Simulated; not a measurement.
# The substitutional impurity N_S in ZnS (F-43m) at charge +1, part 2 of 2

Aim: the structure, spin and electronic states of N_S in ZnS (F-43m) with charge +1. The model is a cell of 54 host atoms with 1 S taken out and 1 N put in.

Plane-wave PAW DFT, r2SCAN; relaxation and single points of a defect supercell at fixed charge in a uniform background.

So far: Starting point; Geometry, r2SCAN.

**2. Geometry, r2SCAN (continued)**

Level of this step: plane-wave PAW DFT, r2SCAN; relaxation of all atoms of a defect supercell at fixed charge in a uniform background; PAW set soft_1.

Step by step:

```tsv
step	energy less that of the first step (eV)	largest force component (eV/Å)
1	0.0000	0.9856
2	-0.7652	0.8061
3	-1.2856	0.5149
4	-1.3777	0.3516
5	-1.5233	0.3640
6	-1.5397	0.5567
7	-1.5776	0.0343
8	-1.5777	0.0336
9	-1.5790	0.0104
```

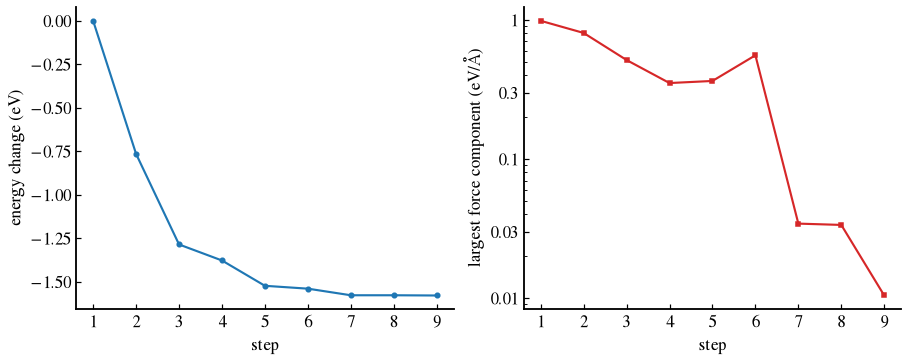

Energy and largest force along the relaxation.

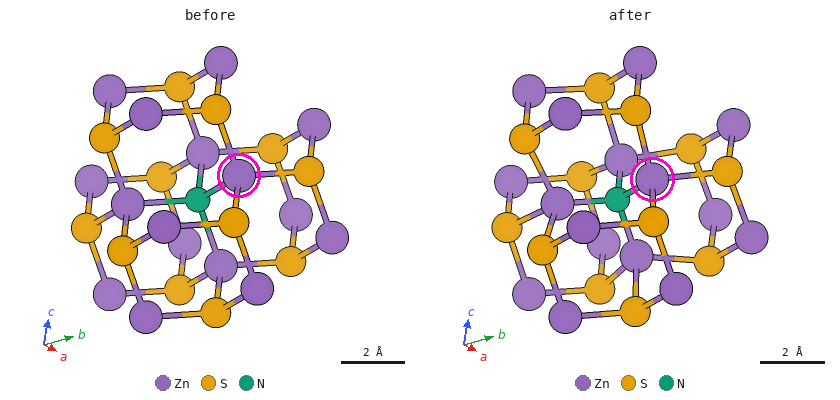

Before and after: the atoms that start within 5 Å of the centre. Zn35, which moves most, is ringed if it is among them.

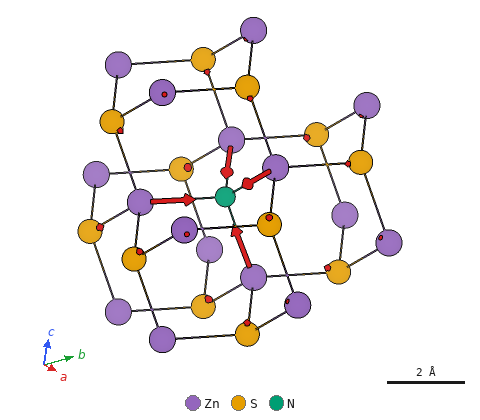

Displacements in the relaxation from the typed sites near the centre, exaggerated, the mean shift taken out; the longest in the cell stands for 0.36 Å.

The atoms that moved most (Å, from the sites as typed, ahead of the random displacement, the mean shift of all atoms taken out):

```tsv
atom	dx	dy	dz	length
Zn35	-0.208	-0.208	-0.208	0.360
Zn33	0.198	0.198	-0.216	0.354
Zn29	0.199	-0.215	0.198	0.354
Zn17	-0.216	0.198	0.198	0.354
S4	0.043	0.023	0.043	0.065
S8	0.043	0.043	0.022	0.065
S46	0.023	0.042	0.042	0.064
S22	0.039	-0.034	-0.012	0.053
```

The largest force component ends at 0.0104 eV/Å, within the tolerance of 0.02 eV/Å. The energy fell by 1.58 eV, counted from the randomly displaced start.

Neighbours of N10 at the end:

```tsv
atom	distance (Å)
Zn35	1.961
Zn29	1.985
Zn33	1.985
Zn17	1.986
S28	3.758
S16	3.759
S22	3.760
S26	3.760
S12	3.760
S14	3.760
S6	3.761
S52	3.761
S48	3.761
S8	3.761
S4	3.761
S46	3.762
```

**3. Single point on the relaxed structure**

Defect states can disperse in a cell of this size, so the energy is taken again at a 2×2×2 shifted mesh, on the relaxed structure. This run also reports how far each state near the gap is spread, and the spin density at the nuclei.

The sampling is now a 2×2×2 shifted mesh.

qp1_M2.point/input.yaml reads:

```yaml
crystal:
  checkpoint: "../qp1_M2.relax.run"
  host: checkpoint
total_charge: 1
basis:
  ecutwfc: 500
  xc_grid: 2
hamiltonian:
  xc: r2scan
  pseudopotentials: { kind: paw, paw: { folder: soft_1 } }
kpoints:
  mp_grid: { grid: [2, 2, 2], shift: [0.5, 0.5, 0.5] }
magnetization:
  spin_polarized: true
  initial_magnetization: 2
  spin_locking: { lock_magnetization: hard }
scf:
  occupations: { method: fermi_dirac, width: 0.01 }
  max_iter: 60
output:
  forces: true
  eigenvalues: true
  charged_corrections:
    epsilon: 6.09
    static_epsilon: 9.21
    defect_position: [0.25, 0.583333, 0.583333]
  eigenstates: { localisation: true }
  populations: true
  efg: {}
checkpoint:
  read: "../qp1_M2.relax.run"
  write: "../qp1_M2.point.run"
  compress: false
  write_wavefunctions: false
  write_every: 100000
```

The run is started by

```bash
$ dft run input.yaml --threads 4 --pin off --max-ram 15073MiB --backend cpu --events-out ev --progress --plain --runs-dir out
```

Numbers of over 12 decimals in the logs are rounded to 6 here.

The log of the run:

```text
[...]
crystal.checkpoint: the structure is that of <dir>, a `relax` run, at its step 9: its result, under r2scan at a charge of 1 e; 54 atoms read, 0 with a starting moment; crystal.structure_sha256 for this input is
[...]
Crystal: 54 atoms, lattice volume = 1057.178 Å³
Basis set: ecut = 500 eV, 26813 PW (Γ), exchange–correlation on 180×180×180 points (8 copies of the dense FFT grid, shifted against one another)
Bands: 297, of which v1, the nominal top of the filled ones, is band 242 counted from 1 (241 counted from 0)
Symmetry: 1 space group operations
[...]
k-points: 4 of 8 (time reversal used)
[...]
Stability of the state it starts from, as read at its close in the collinear treatment: not read, because the mixer in use, unlike msr1, does not test its closes by its own steps (another_mixer); its run was given moments
Starting moments: Σ|m| = 2 μB on 54 of 54 sites; this step starts from the density that it was given
[...]
SCF iter  12: F=-113783.746231 eV  HF=-113783.746231 eV  |F-HF|=7.13e-9  |Δ(HF+E_count)|=   3.62e-8  Δρ=1.10e-6 (↑1.05e-6 ↓1.10e-6)  dr2=3.58e-8  dr2_τ=3.59e-10  dr2_m=3.76e-10  M=2.000 μB ∫|m|=2.222 μB  ethr=2.06e-11  ⟨swp⟩=3.5  Hψ=6741  notcnv=0
SCF 1 converged in 12 iterations: F = -113783.746231 eV  dr2 = 3.58e-8
[...]
this state was not tested for a lower state beside it, because the mixer in use, unlike msr1, does not test its closes by its own steps (another_mixer; see scf.mixing.algorithm and scf.lower_state_search)
SCF converged after 12 iterations
Magnetization: 2.0000 μB (243.0000 up, 241.0000 down)
Absolute magnetization: 2.2318 μB (∫|ρ↑−ρ↓|, with the PAW one-centre terms)
[...]
Per-site moments (μB) at R_I (Å): [(0.00591145, 0.958969), (0.047228, 0.962275), (0.0076322, 0.962211), [... 51 left out ...]
Free energy (F): -113783.746231 eV
[...]
Internal energy: -113783.744568 eV  (E = F + TS)
E sigma→0 (E₀):  -113783.745400 eV
Entropy (-TS):   -0.001663 eV (-0.031 meV/atom)
Fermi energy:    5.275681 (↑ 6.885387, ↓ 5.152459) eV
[...]
--- Forces (eV/Å), atoms counted from 1 ---
  atom   1  Zn     0.03191676     0.03138834     0.03121660
  atom   2  S     -0.01672642    -0.02144340    -0.03510463
  [... 1 atom left out ...]
  atom   4  S     -0.04550950    -0.05149833    -0.04667952
  [... 1 atom left out ...]
  atom   6  S     -0.04905908    -0.04255792    -0.03033228
  [... 1 atom left out ...]
  atom   8  S     -0.04548563    -0.04696995    -0.04116199
  [... 1 atom left out ...]
  atom  10  N     -0.12303173    -0.13112791    -0.13177152
  [... 6 atoms left out ...]
  atom  17  Zn     0.06370576     0.07015623     0.07143900
  [... 11 atoms left out ...]
  atom  29  Zn     0.06802408     0.06547862     0.06990565
  [... 3 atoms left out ...]
  atom  33  Zn     0.07078208     0.06962436     0.06454686
  [... 1 atom left out ...]
  atom  35  Zn     0.09122032     0.09094955     0.09003083
  [... 10 atoms left out ...]
  atom  46  S     -0.04820338    -0.04528570    -0.04306831
  [... 1 atom left out ...]
  atom  48  S     -0.04281033    -0.04652700    -0.02783636
  [... 6 atoms left out ...]
  max |Σ_I F_I| component: 6.92e-4 eV/Å
--- PAW observables at the nuclei: V_zz in 10²¹ V/m², potentials from the cell's mean, atoms counted from 1 ---
  [... 6 lines on atoms farther from the defect left out ...]
  atom   4  S  V_zz =    +1.617548   η = 0.3447   by run symmetry: allowed
            electrostatic potential = -1632.405062 V   contact ρ = 19866.606767 e/Å³   contact ρ_s (e/Å³): all electrons +0.134481, valence +0.117799
  [... 2 lines on atoms farther from the defect left out ...]
  atom   6  S  V_zz =    +1.418245   η = 0.8686   by run symmetry: allowed
[...]
atom   8  S  V_zz =    +1.617065   η = 0.3413   by run symmetry: allowed
[...]
atom  10  N  V_zz =    +0.233893   η = 0.0124   by run symmetry: allowed
[...]
atom  17  Zn V_zz =    -6.640545   η = 0.0740   by run symmetry: allowed
[...]
atom  29  Zn V_zz =    -6.652728   η = 0.0728   by run symmetry: allowed
[...]
atom  33  Zn V_zz =    -6.642637   η = 0.0741   by run symmetry: allowed
[...]
atom  35  Zn V_zz =    -7.144205   η = 0.0025   by run symmetry: allowed
[...]
atom  46  S  V_zz =    +1.619262   η = 0.3442   by run symmetry: allowed
[...]
atom  48  S  V_zz =    +1.419818   η = 0.8678   by run symmetry: allowed
[...]
--- Charged-cell corrections in eV (Makov–Payne, q = +1.000 e, ε = 6.090 of the electrons, 9.210 with the ions) ---
[...]
E_corr1          = +0.335193  (monopole, q²α_M/2εL)
  F Makov-Payne    = n/a  (the rows are of the electrons' constant alone; dft place-levels tells what screens the charge)
[...]
--- Band table (eV; the first three rows and the last of 8) ---
[...]
[... further k-points left out ...]
--- Löwdin populations: 54 sites ---
  site symbol       q [e]    m [muB]
     0     Zn     10.6703     0.0011
     1      S      7.0849     0.0725
  [... 1 atom left out ...]
     3      S      7.0827     0.0811
  [... 1 atom left out ...]
     5      S      7.0849     0.0804
  [... 1 atom left out ...]
     7      S      7.0827     0.0811
  [... 1 atom left out ...]
     9      N      6.5736     0.2551
  [... 6 atoms left out ...]
    16     Zn     10.6588     0.0020
  [... 11 atoms left out ...]
    28     Zn     10.6586     0.0020
  [... 3 atoms left out ...]
    32     Zn     10.6586     0.0020
  [... 1 atom left out ...]
    34     Zn     10.6554     0.0030
  [... 10 atoms left out ...]
    45      S      7.0827     0.0811
  [... 1 atom left out ...]
    47      S      7.0849     0.0804
  [... 6 atoms left out ...]
  spilling = 0.010306 (of n_electrons = 484.000000)
```

Wall time 7.6 min (4 threads of Arm Neoverse V2, shared host); peak memory 8.1 GiB; 28 min of CPU time.

The column dr2 measures how far the density is from self-consistency, as an energy; F and HF (Harris–Foulkes) agree once it is small.

Under r2SCAN at a 2×2×2 shifted mesh the largest force component on this structure is 0.13 eV/Å, so it isn't at rest in these settings.

From eigenstates.tsv, first k-point; energies on the run's zero. The participation number counts the atoms that a state is spread over, of 54; bands count from 0.

```tsv
spin	band	energy (eV)	occupation	participation	largest share on	share
down	235	4.816	1.00	33.7	S48	0.05
down	236	4.876	1.00	32.4	N10	0.08
down	237	4.877	1.00	32.4	N10	0.08
down	238	4.957	1.00	29.5	N10	0.11
down	239	5.054	1.00	36.9	N10	0.08
down	240	5.055	1.00	36.9	N10	0.08
down	241	5.457	0.00	36.8	N10	0.07
down	242	5.457	0.00	36.8	N10	0.07
down	243	8.442	0.00	42.5	N10	0.05
down	244	9.249	0.00	45.6	Zn17	0.04
down	245	9.457	0.00	41.2	Zn9	0.04
up	237	4.782	1.00	33.8	N10	0.08
up	238	4.857	1.00	43.9	N10	0.05
up	239	4.964	1.00	41.0	N10	0.05
up	240	4.964	1.00	41.0	N10	0.05
up	241	5.362	1.00	40.5	N10	0.05
up	242	5.362	1.00	40.5	N10	0.05
up	243	8.402	0.00	41.5	N10	0.05
up	244	9.219	0.00	45.3	Zn17	0.04
up	245	9.434	0.00	41.0	Zn9	0.04
up	246	9.576	0.00	36.7	Zn35	0.07
up	247	9.707	0.00	49.5	Zn17	0.03
```

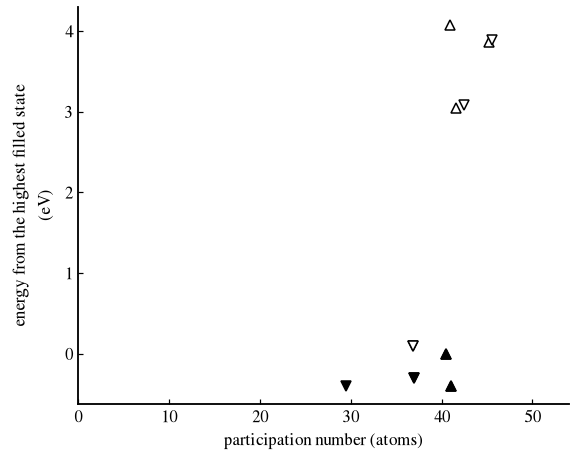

States next to the filling edge at the first k-point: energy against spread. Filled marks are occupied, open marks empty; triangles up and down are the spins.

Under r2SCAN at the first k-point of a 2×2×2 shifted mesh, the highest filled state is spin up, spread over 41 of 54 atoms, and the lowest empty one, 0.10 eV above it, is spin down, spread over 37 of 54 atoms.

Valence electrons by atom (Löwdin), nearest atoms first, with the excess over far atoms of the same element, which can also hold differences between inequivalent host sites (the log counts sites from 0):

```tsv
atom	distance from the centre (Å)	electrons	excess
N10	0.02	6.574	-
Zn17	1.98	10.659	-0.013
Zn35	1.98	10.655	-0.016
Zn29	1.98	10.659	-0.013
Zn33	1.98	10.659	-0.013
S4	3.75	7.083	-0.013
S46	3.75	7.083	-0.013
S8	3.75	7.083	-0.013
```

The largest moments in the atoms' spheres: N10 0.18, S8 0.05, S46 0.05, S4 0.05, S6 0.05, S48 0.05 μB.

Isotropic hyperfine couplings from the contact spin densities (Fermi contact term with core polarisation, no dipolar part), the largest:

```tsv
atom	isotope	distance from the centre (Å)	contact spin density (e/Å³)	A (MHz)
Zn17	67Zn	1.98	-0.571	-11.9
Zn29	67Zn	1.98	-0.571	-11.9
Zn33	67Zn	1.98	-0.571	-11.9
Zn35	67Zn	1.98	-0.435	-9.0
N10	14N	0.02	0.249	6.0
Zn11	67Zn	4.45	-0.269	-5.6
Zn15	67Zn	4.45	-0.269	-5.6
Zn27	67Zn	4.45	-0.269	-5.6
Zn9	67Zn	7.00	-0.261	-5.4
Zn5	67Zn	4.45	-0.255	-5.3
```

From the caveats of place-levels on the r2SCAN run of this state at a 2×2×2 shifted mesh, each cut to its opening words:

- charge +1 (2 μB): it parts from the run at its places by a charge that spreads by about 2.9 Å along one vector (1.6 Å or more is wide), by its potential at epsilon 6.09, taken [...]
- charge +1 (2 μB): its moments are held at its close (magnetization.spin_locking), by a field of 0.105 eV a Bohr magneton, and its energy and levels are of the state that this [...]
- charge +1 (2 μB): flagged: stability check not made

**4. What came out**

```yaml
charge: +1
total_moment: 2.00 μB, locked in the input
energy_over_the_lowest_state_of_this_charge_uncorrected: 0.11 eV
energy_gained_in_the_first_finished_relaxation_of_this_state_as_set_up: 1.58 eV, from the randomly displaced start
largest_displacement_from_the_ideal_sites: 0.36 Å
neighbours_of_n10: Zn 1.96, Zn 1.98, Zn 1.99, Zn 1.99, S 3.76, S 3.76, S 3.76, S 3.76, S 3.76, S 3.76, S 3.76, S 3.76, S 3.76, S 3.76 Å
move_of_n10_off_its_site: 0.01 Å
highest_filled_state_at_the_first_k_point: spin up, spread over 41 of 54 atoms
lowest_empty_state_at_the_first_k_point: 0.10 eV above it, spin down, spread over 37 of 54 atoms
largest_moment_in_an_atom_s_sphere: 0.18 μB on N10
```

What this shows: At charge +1 the cell relaxes by 1.58 eV from its start (a figure that depends in part on that start) in its first finished relaxation; after the last one (r2SCAN) atoms stand up to 0.36 Å from the ideal sites; at the first k-point the highest filled state is spread over 41 of 54 atoms and the lowest empty one lies 0.10 eV above it. place-levels (r2SCAN) holds charge +1 at 0 μB (lowest) and 2 μB (0.12 eV over the lowest), and puts (+1/0) at 0.00 eV (with band filling) above the valence top, with a gap of 2.70 eV. Another run of this charge, with another spin or start, lies 0.11 eV lower under r2SCAN at a 2×2×2 shifted mesh, a margin that sampling or further relaxation can turn. The energy fell by 1.579 eV from the randomly displaced start; against the sites as typed, Zn35 ends farthest off, by 0.36 Å, once the mean shift is taken out. Under r2SCAN the spin or a carrier reads as spread out; as far as it is, those hyperfine couplings shrink as the cell grows and aren't those of a centre alone. What this leaves open: r2SCAN makes the gap too small and tends to spread out bound carriers; force components of up to 0.13 eV/Å remain in a run at the final settings.

[Logs are printed without paths, hosts, clocks, repeated set-up lines and the standing remarks that a program may print on its own settings, such as how far it seeks lower states.]

[Hosts, paths, dates, database ids (printed as entryN), source tags and the programs' standing remarks are cut or masked in the printed files.]

[A defect's name tells the site on which it was built; relaxed atoms can leave that site.]

[For some hosts the program warned that the k-mesh of the response run may be too coarse for force constants and the static dielectric constant; such warnings are not shown here.]
